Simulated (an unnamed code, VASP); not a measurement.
# TePb (Altaite): VASP beside the unnamed code

Wanted: the spread between two codes on one cell, functional and k mesh. The cell comes out of the VASP series on this material, whose earlier steps may have relaxed, scaled or displaced it; both programs get it as it stands.

Program: the unnamed code. Level of theory: plane waves, with VASP 6.6.1 beside it; relaxation of cell and atoms at LDA and elastic constants at LDA. Results are calculated unless marked as measured.

### Step 1. The structure

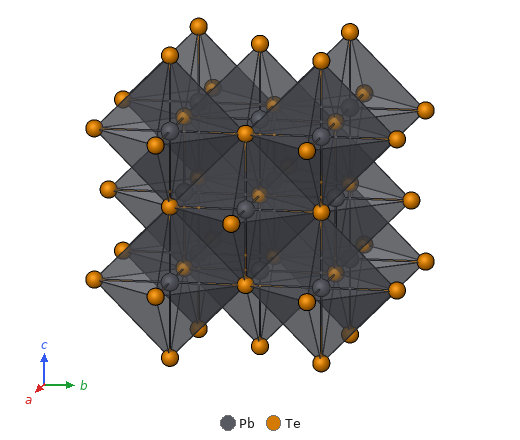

The starting structure, seen slightly off an axis (lead dark grey, tellurium orange). This picture shows the conventional cell, with its axes. Some periodic images of atoms are drawn too.

Coordinates:

```cif
data_structure
_symmetry_space_group_name_H-M 'P 1'
_symmetry_Int_Tables_number 1
_cell_length_a 4.5148
_cell_length_b 4.5148
_cell_length_c 4.5148
_cell_angle_alpha 60.000
_cell_angle_beta 60.000
_cell_angle_gamma 60.000
_cell_volume 65.07
loop_
_atom_site_label
_atom_site_type_symbol
_atom_site_fract_x
_atom_site_fract_y
_atom_site_fract_z
_atom_site_occupancy
Pb1 Pb 0.00000 0.00000 0.00000 1
Te2 Te 0.50000 0.50000 0.50000 1
```

### Step 2. The unnamed code: relaxation of cell and atoms, LDA

The unnamed code runs on its default PAW (the set named soft_2) files.

The relaxed volume is the usual yardstick between codes: its relative difference is about their pressure difference at one cell divided by the bulk modulus.

Contents of input.yaml:

```yaml
crystal:
  lattice:
    - [0.0, 3.1924510898, 3.1924510898]
    - [3.1924510898, 0.0, 3.1924510898]
    - [3.1924510898, 3.1924510898, 0.0]
  atoms:
    - { symbol: Pb, position: [0.0, 0.0, 0.0] }
    - { symbol: Te, position: [0.5, 0.5, 0.5] }
hamiltonian:
  xc: lda
  pseudopotentials: { kind: paw }
kpoints:
  mp_grid: { grid: [6, 6, 6] }
scf:
  occupations: { method: gaussian, width: 0.03 }
relax:
  f_tol: 0.01
  max_steps: 60
  cell: { stress_tol: 0.05 }
output:
  forces: true
  stress: true
```

Launch:

```bash
$ dft run input.yaml --threads 4 --pin off --max-ram 9216MiB --backend cpu --events-out ev --progress --plain --runs-dir out
```

Numbers of over 12 decimals in the logs are rounded to 6 here.

The program printed:

```text
Engine: dft, aarch64-unknown-linux-gnu
Pseudopotentials: kind: paw
Pseudopotential: Pb, paw, valence charge 14, recommended cutoff 420 eV (normal), Pb.paw
Pseudopotential: Te, paw, valence charge 16, recommended cutoff 420 eV (normal), Te.paw
Functional definition: SPW92
  exchange = slater_x
  correlation = pw_c
Crystal: 2 atoms, lattice volume = 65.073 Å³
Basis set: ecut = 420 eV, 1243 PW (Γ)
Bands: 19, of which v1, the nominal top of the filled ones, is band 15 counted from 1 (14 counted from 0)
Symmetry: 48 space group operations
Space group: Fm-3m (ITA 225), of the structure as read, at distance tolerance 4.0e-5 Å
k-points: 16 of 216
Non-local potential: Pb, projectors of the file, l = 0: 2, l = 1: 2, l = 2: 2, l = 3: 2
Non-local potential: Te, projectors of the file, l = 0: 2, l = 1: 2, l = 2: 2, l = 3: 2
PAW form: soft (Blöchl's): semilocal exchange-correlation on the pseudo side does not see the compensation charge
PAW frozen core: Pb, regenerated for the run's functional, and the local potential with it (the file was generated under x = pbe(κ = 0.804, μ = 0.219515), c = pbe(β = 0.066725))
PAW frozen core: Te, regenerated for the run's functional, and the local potential with it (the file was generated under x = pbe(κ = 0.804, μ = 0.219515), c = pbe(β = 0.066725))
PAW one-centre angular grid: Pb, 590 points (default); XC on 64 Gauss nodes
PAW one-centre angular grid: Te, 590 points (default); XC on 64 Gauss nodes
Initial density: superposition of atomic densities (neutral atoms: chi_scale 0, normalization atom), corrected by the library's trained network
Initial wavefunctions: pseudopotential atomic-orbital guess
Functional: x = slater, c = lda
SCF iter   1: F=—  HF=-18430.274337 eV  |F-HF|=—  |Δ(HF+E_count)|=         —  Δρ=4.40e-3  dr2=6.63e-3  ethr=1.77e-3  ⟨swp⟩=6.8  Hψ=1616  notcnv=0
preconditioner: auto → none  [insulator: Δε(μ)=0.564 eV  Ē_g=14.737 eV  σ=0.030 eV  W_gap=1.00  n_scr=14 (ndim 8)  ℏωp=20.6 eV  f_vac=0.011  D(μ)=0.00/eV (n_scr^D=0)  ε∞_Penn≈3.0]
SCF iter   2: F=—  HF=-18430.270165 eV  |F-HF|=—  |Δ(HF+E_count)|=   4.17e-3  Δρ=1.82e-3  dr2=9.71e-4  ethr=2.21e-5  ⟨swp⟩=2.3  Hψ=686  notcnv=0
SCF iter   3: F=—  HF=-18430.270031 eV  |F-HF|=—  |Δ(HF+E_count)|=   1.35e-4  Δρ=3.98e-4  dr2=2.10e-4  ethr=3.24e-6  ⟨swp⟩=2.1  Hψ=470  notcnv=0
SCF iter   4: F=—  HF=-18430.269967 eV  |F-HF|=—  |Δ(HF+E_count)|=   6.35e-5  Δρ=1.40e-4  dr2=8.37e-6  ethr=7.01e-7  ⟨swp⟩=3.0  Hψ=473  notcnv=0
SCF iter   5: F=—  HF=-18430.269968 eV  |F-HF|=—  |Δ(HF+E_count)|=   6.79e-7  Δρ=2.67e-5  dr2=4.26e-7  ethr=2.79e-8  ⟨swp⟩=2.0  Hψ=544  notcnv=0
SCF iter   6: F=-18430.269968 eV  HF=-18430.269968 eV  |F-HF|=9.42e-10  |Δ(HF+E_count)|=   2.04e-7  Δρ=5.26e-6  dr2=1.25e-8  ethr=3.33e-10  ⟨swp⟩=5.0  Hψ=1162  notcnv=0
SCF 1 converged in 6 iterations: F = -18430.269968 eV  dr2 = 1.25e-8
  greatest PAW one-centre occupation: 0.999 electrons in one spin orbital (limit 2), on the Te atom at site 1 (counted from 0), in its partial waves of l = 2
relax step   1: F+E_penalty+E_count = -18430.26996756 eV  Δ(F+E_penalty+E_count) = +0.000e0 eV  max|allowed force component| = 5.049e-29 eV/Å  Δτ_max = 0.0000 Å  P = -0.091 GPa  Ω = 65.073 Å³  (6 SCF iters, dr2 threshold 1.00e-7 eV, accepted)
[...]
relax step   2: F+E_penalty+E_count = -18430.27002440 eV  Δ(F+E_penalty+E_count) = -5.684e-5 eV  max|allowed force component| = 8.283e-30 eV/Å  Δτ_max = 0.0000 Å  P = +0.041 GPa  Ω = 64.899 Å³  energy of the carried Pulay correction = +2.946e-5 eV  (6 SCF iters, dr2 threshold 2.06e-8 eV, accepted)
[...]
relax step   3: F+E_penalty+E_count = -18430.26999228 eV  Δ(F+E_penalty+E_count) = +3.212e-5 eV  max|allowed force component| = 5.193e-30 eV/Å  Δτ_max = 0.0000 Å  P = +0.041 GPa  Ω = 64.899 Å³  stress off target by 4.06e-2 GPa  SCF on the basis re-selected at this cell (its energy is not comparable with the rows above)  (8 SCF iters)
basis re-selected at this cell: Δ(F+E_penalty+E_count) = +3.212e-5 eV, ΔP = -0.000 GPa vs the last step (what re-selecting the basis moved, of the pressure what is left beyond the Pulay correction that the steps carried, after the strain that the cell walked since its last selection, with what the two solves' SCF thresholds leave and, on support functions, any second-order correction that the steps lacked; it is no m [...]
SCF converged after 8 iterations
Free energy (F): -18430.269992 eV
Harris-Foulkes:  -18430.269992 eV  (|F-HF|=3.64e-12)
Internal energy: -18430.269992 eV  (E = F + TS)
E sigma→0 (E₀):  -18430.269992 eV
Fermi energy:    9.264092 eV
--- Per-component energies (eV) ---
  E_band       = -310.069838
  E_kinetic    = 471.056566
  E_local      = -2338.238216  (includes V_loc(G=0)·N_el)
  E_nonlocal   = 49.439974
  E_hartree    = 1232.101985
  E_xc         = -343.926827
  E_vxc        = -239.495311  (∫ρ·V_xc dr)
  E_paw        = -14611.354598  (= ΣΔE_a)
  E_vpaw       = -717.036654  (= ΣTr[D̂ρ^β])
  E_aug_tail   = -0.000168  (compensation charges beyond the density's cutoff)
  E_ewald      = -2889.949658
  E_core_change = 0.600948  (= ΣΔE_core)
  E_smearing   = -0.000000  (= −TS)
  E_closure    = -0.000000  (closes the sum)
  Σ components = -18430.269992   (vs F -18430.269992, Δ=0.00e0)
--- Forces (eV/Å), atoms counted from 1 ---
  atom   1  Pb    -0.00000000     0.00000000     0.00000000
  atom   2  Te     0.00000000    -0.00000000    -0.00000000
  max |Σ_I F_I| component: 8.55e-30 eV/Å
--- Stress (GPa, compression-positive) ---
        0.040569      -0.000000      -0.000000
       -0.000000       0.040569      -0.000000
       -0.000000      -0.000000       0.040569
  P = ⅓ Tr σ = 0.0406 GPa (0.406 kbar)
--- Relaxed structure (2 steps of the walk, 2 accepted, 1 SCFs on fresh bases) ---
  F+E_penalty+E_count = -18430.26999228 eV   max|allowed force component| = 5.193e-30 eV/Å   (the final SCF, on the basis selected at the relaxed cell)
  cell:  # Å, volume = 64.8991 Å³
    - [0, 3.189599, 3.189599]
    - [3.189599, 0, 3.189599]
    - [3.189599, 3.189599, 0]
  atoms:
    - { symbol: Pb, position: [0, 0, 0] }
    - { symbol: Te, position: [0.5, 0.5, 0.5] }
```

Wall time 1.1 s (4 threads of Arm Neoverse V2, shared host); peak memory 0.34 GiB.

### Step 3. VASP: relaxation of cell and atoms, LDA

The same cell, functional (in two slightly different forms), mesh and smearing now go to VASP, with its own data sets and cutoff.

Lines of VASP's logs that name or quote its potential files are left out.

Contents of INCAR:

```
SYSTEM = TePb
PREC = Accurate
ENCUT = 500
EDIFF = 1E-07
NELM = 100
ISMEAR = 0
SIGMA = 0.03
LREAL = .FALSE.
ALGO = Normal
GGA = CA
NBANDS = 16
LORBIT = 11
LWAVE = .FALSE.
LCHARG = .FALSE.
KPAR = 4
IBRION = 2
NSW = 50
ISIF = 3
EDIFFG = -0.002
```

Contents of POSCAR:

```
TePb
1.0
    0.0000000000      3.1924510898      3.1924510898
    3.1924510898      0.0000000000      3.1924510898
    3.1924510898      3.1924510898      0.0000000000
Pb Te
1 1
Direct
    0.0000000000      0.0000000000      0.0000000000
    0.5000000000      0.5000000000      0.5000000000
```

Contents of KPOINTS:

```
Automatic mesh
0
Gamma
6 6 6
0 0 0
```

PAW data sets: Pb_d and Te (LDA family, release 64).

Launch:

```bash
$ mpirun -np 4 vasp_std
```

The program printed:

```text
[banner, memory and clock lines left out]
running    4 mpi-ranks, on    1 nodes
 distrk:  each k-point on    1 cores,    4 groups
 distr:  one band on    1 cores,    1 groups

 POSCAR found type information on POSCAR PbTe
 POSCAR found :  2 types and       2 ions
 LDA part: xc-table for (Slater(with rela. corr.)+CA(PZ))
 , standard interpolation
 POSCAR, INCAR and KPOINTS ok, starting setup
 FFT: planning ... GRIDC
 FFT: planning ... GRID_SOFT
 FFT: planning ... GRID
 WAVECAR not read
 entering main loop
       N       E                     dE             d eps       ncg     rms          rms(c)
DAV:   1     0.150564676667E+03    0.15056E+03   -0.89459E+03   520   0.117E+03
DAV:   2     0.780813640366E+00   -0.14978E+03   -0.14619E+03   568   0.313E+02
DAV:   3    -0.865269058865E+01   -0.94335E+01   -0.94121E+01   672   0.822E+01
DAV:   4    -0.888701378042E+01   -0.23432E+00   -0.23428E+00   672   0.154E+01
DAV:   5    -0.889215479907E+01   -0.51410E-02   -0.51410E-02   752   0.182E+00    0.369E+00
DAV:   6    -0.878411951426E+01    0.10804E+00   -0.23741E-01   744   0.379E+00    0.233E+00
DAV:   7    -0.877645479621E+01    0.76647E-02   -0.66547E-02   656   0.138E+00    0.912E-01
DAV:   8    -0.877578758851E+01    0.66721E-03   -0.74064E-03   680   0.863E-01    0.122E-01
DAV:   9    -0.877573985107E+01    0.47737E-04   -0.82297E-04   776   0.277E-01    0.327E-02
DAV:  10    -0.877573461759E+01    0.52335E-05   -0.54250E-05   696   0.591E-02    0.237E-02
DAV:  11    -0.877573541529E+01   -0.79769E-06   -0.14400E-05   680   0.238E-02    0.100E-02
DAV:  12    -0.877573544637E+01   -0.31081E-07   -0.95015E-07   648   0.861E-03
   1 F= -.87757354E+01 E0= -.87757354E+01  d E =-.877574E+01
 curvature:   0.00 expect dE= 0.000E+00 dE for cont linesearch  0.000E+00
 trial: gam= 0.00000 g(F)=  0.576E-60 g(S)=  0.478E-06 ort = 0.000E+00 (trialstep = 0.100E+01)
 search vector abs. value=  0.478E-06
 reached required accuracy - stopping structural energy minimisation
```

Parts of OUTCAR (step 3):

```text
ion  position               nearest neighbor table
   1  0.000  0.000  0.000-   2 3.19   2 3.19   2 3.19   2 3.19   2 3.19   2 3.19
   2  0.500  0.500  0.500-   1 3.19   1 3.19   1 3.19   1 3.19   1 3.19   1 3.19

  LATTYP: Found a face centered cubic cell.
 ALAT       =     6.3849021796

 Subroutine GETGRP returns: Found 48 space group operations
 (whereof 48 operations were pure point group operations)

The static configuration has the point symmetry O_h .

 Found     16 irreducible k-points:

   k-points           NKPTS =     16   k-points in BZ     NKDIM =     16   number of bands    NBANDS=     16

   dimension x,y,z NGX =    36 NGY =   36 NGZ =   36
   dimension x,y,z NGXF=    72 NGYF=   72 NGZF=   72

   ENCUT  =  500.0 eV  36.75 Ry    6.06 a.u.   8.23  8.23  8.23*2*pi/ulx,y,z

   NELECT =      20.0000    total number of electrons

 k-points in reciprocal lattice and weights: Automatic mesh
   0.00000000  0.00000000  0.00000000       0.005
   0.16666667  0.00000000  0.00000000       0.037
   0.33333333  0.00000000  0.00000000       0.037
   0.50000000  0.00000000  0.00000000       0.019
   0.16666667  0.16666667  0.00000000       0.028
   0.33333333  0.16666667  0.00000000       0.111
   0.50000000  0.16666667  0.00000000       0.111
  -0.33333333  0.16666667  0.00000000       0.111
  -0.16666667  0.16666667  0.00000000       0.056
[...]
-0.33333333  0.33333333  0.16666667       0.111
  -0.33333333  0.50000000  0.16666667       0.056

 average (electrostatic) potential at core
       1 -91.3249       2 -88.8090

 E-fermi :   6.0979

 k-point     1 :       0.0000    0.0000    0.0000
  band No.  band energies     occupation
    ...
      6      -6.4677      2.00000
      7       0.3107      2.00000
      8       4.4086      2.00000
      9       4.4086      2.00000
     10       4.4086      2.00000
     11       9.9198      0.00000
     12       9.9198      0.00000
     13       9.9198      0.00000
     14      11.5911      0.00000
     15      11.5911      0.00000
    ...

 k-point     2 :       0.1667    0.0000    0.0000
  band No.  band energies     occupation
    ...
      6      -6.2189      2.00000
      7      -0.4958      2.00000
      8       4.4858      2.00000
      9       4.4858      2.00000
     10       4.8528      2.00000
     11       8.7084      0.00000
     12       8.9519      0.00000
     13       8.9519      0.00000
     14      11.4105      0.00000
     15      12.1098      0.00000
    ...

 k-point     3 :       0.3333    0.0000    0.0000
  band No.  band energies     occupation
    ...
      6      -5.5348      2.00000
      7      -2.0058      2.00000
      8       4.7182      2.00000
      9       4.7182      2.00000
     10       5.4735      2.00000
     11       7.2376      0.00000
     12       7.6159      0.00000
     13       7.6159      0.00000
     14      12.3934      0.00000
     15      13.4932      0.00000
    ...

  Total       -0.0025711     -0.0025711     -0.0025711      0.0000000      0.0000000      0.0000000
  in kB       -0.0633046     -0.0633046     -0.0633046      0.0000000      0.0000000      0.0000000
  external PRESSURE =      -0.0633046 kB  Pullay stress =       0.0000000 kB

  energy-cutoff  :      500.00
  volume of cell :       65.07
      direct lattice vectors                 reciprocal lattice vectors
     0.000000000  3.192451090  3.192451090    -0.156619471  0.156619471  0.156619471
     3.192451090  0.000000000  3.192451090     0.156619471 -0.156619471  0.156619471
     3.192451090  3.192451090  0.000000000     0.156619471  0.156619471 -0.156619471

 POSITION                                       TOTAL-FORCE (eV/Angst)
 -----------------------------------------------------------------------------------
      0.00000      0.00000      0.00000         0.000000     -0.000000      0.000000
      3.19245      3.19245      3.19245        -0.000000      0.000000     -0.000000
 -----------------------------------------------------------------------------------
    total drift:                               -0.000000      0.000000      0.000000

  FREE ENERGIE OF THE ION-ELECTRON SYSTEM (eV)
  ---------------------------------------------------
  free  energy   TOTEN  =        -8.7757354464 eV

  energy  without entropy=       -8.7757354464  energy(sigma->0) =       -8.77573545

 reached required accuracy - stopping structural energy minimisation

 total charge
# of ion       s       p       d       tot
------------------------------------------
    1        1.455   0.618   9.831  11.904
    2        1.384   2.003   0.022   3.410
--------------------------------------------------
tot          2.839   2.621   9.853  15.313

[... 3 further parts left out ...]
```

CONTCAR:

```
TePb
   1.00000000000000
     0.0000000000000000    3.1924510898000000    3.1924510898000000
     3.1924510898000000    0.0000000000000000    3.1924510898000000
     3.1924510898000000    3.1924510898000000    0.0000000000000000
  Pb              Te
     1     1
Direct
     0.0000000000000000    0.0000000000000000    0.0000000000000000
     0.5000000000000000    0.5000000000000000    0.5000000000000000
```

(Part 1 of 2 ends here.)

[Lines on the potential files, build, host, timing and source positions are cut from VASP's logs without a mark.]

[Logs are printed without paths, hosts, clocks, repeated set-up lines and the standing remarks that a program may print on its own settings, such as how far it seeks lower states.]

[Hosts, paths, dates, database ids (printed as entryN), source tags and the programs' standing remarks are cut or masked in the printed files.]
